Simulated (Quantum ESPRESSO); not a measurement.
# Counting the atoms in a cell of MnGaGe

MnGaGe, tetragonal, space group P4/nmm (No. 129), a = 3.840 Å and c = 5.717 Å. The picture shows the structure after relaxing cell and atoms with PBEsol with D3(BJ) dispersion in Quantum ESPRESSO.

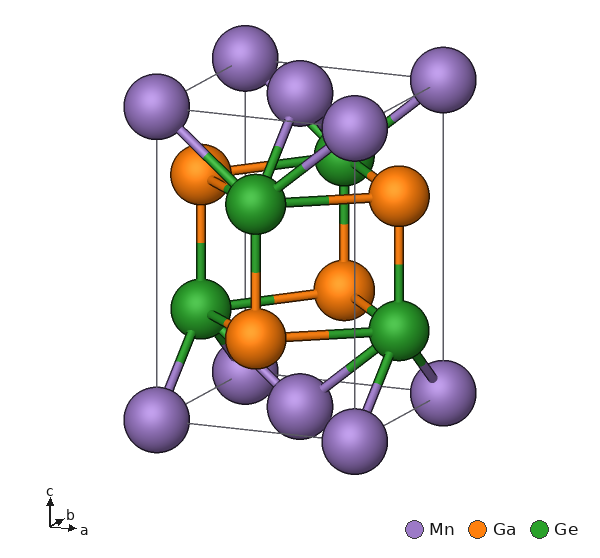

The picture shows more atoms than one cell owns: a corner is shared by eight cells, an edge by four and a face by two. That gives:

```
element        place  drawn  share of each  atoms
     Mn  at a corner      8            1/8      1
     Mn    on a face      2            1/2      1
     Ga    on a face      4            1/2      2
     Ge    on a face      4            1/2      2
```

So the cell holds 2 Mn, 2 Ga and 2 Ge, which is two formula units of MnGaGe.

Its volume is 84.30 Å³ and the atoms in it weigh 394.58 u, so the density is 394.58 × 1.6605 / 84.30 = 7.77 g/cm³.

Whether MnGaGe takes this structure at room conditions isn't tested here.

Run time: 10 min on 4 MPI ranks of Arm Neoverse V1, shared host (Quantum ESPRESSO's pw.x, cell relaxation, PBEsol+D3(BJ), spin-polarised, MnGaGe, 6 atoms, k-mesh 6×6×4, cutoff 612.3 eV).

[This study's Quantum ESPRESSO runs used version 7.5.]
